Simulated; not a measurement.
# Real and imaginary parts of ε for MgO

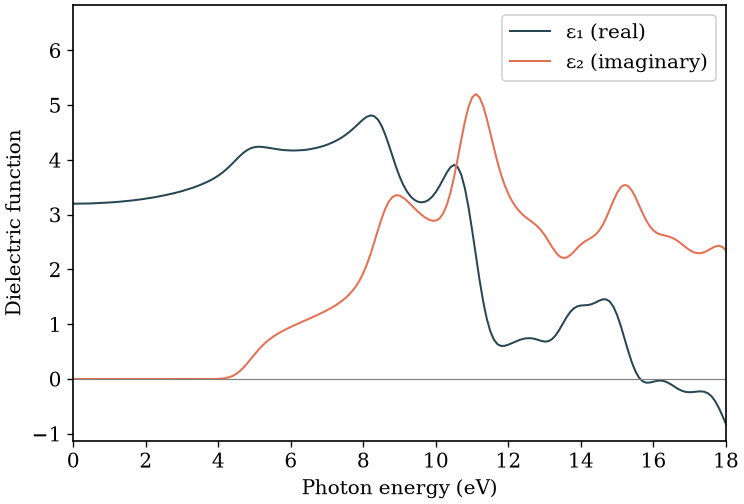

Periclase (MgO), cubic, space group Fm3̄m (No. 225), a = 4.217 Å. The run used PBE, for independent particles, on a mesh of 14 × 14 × 14 k-points, with Gaussian lines of 0.74 eV full width.

The curve of ε₁ starts from ε∞ = 3.20, which gives a refractive index of 1.79 for light well below the gap. ε₂ is largest at 11.1 eV, where it reaches 5.20, with further clear peaks at 8.9 and 15.2 eV. ε₁ turns negative at 15.6 eV. The smallest vertical gap on the mesh is 4.71 eV.

Weak waves in the curves can still stem from the k-mesh. No excitons are included, and in a crystal with so wide a gap they dominate the measured onset. Local fields are left out too. The gap of PBE is as a rule too small: direct transitions that show just above it here may need more energy in the real crystal.

Values given without a source come from calculations.

The run (SCF and optical response, PBE, MgO, 2 atoms, k-mesh 5×5×5, cutoff 420 eV, dense mesh 14×14×14) took 1.1 s on 16 threads of Arm Neoverse V2, shared host.
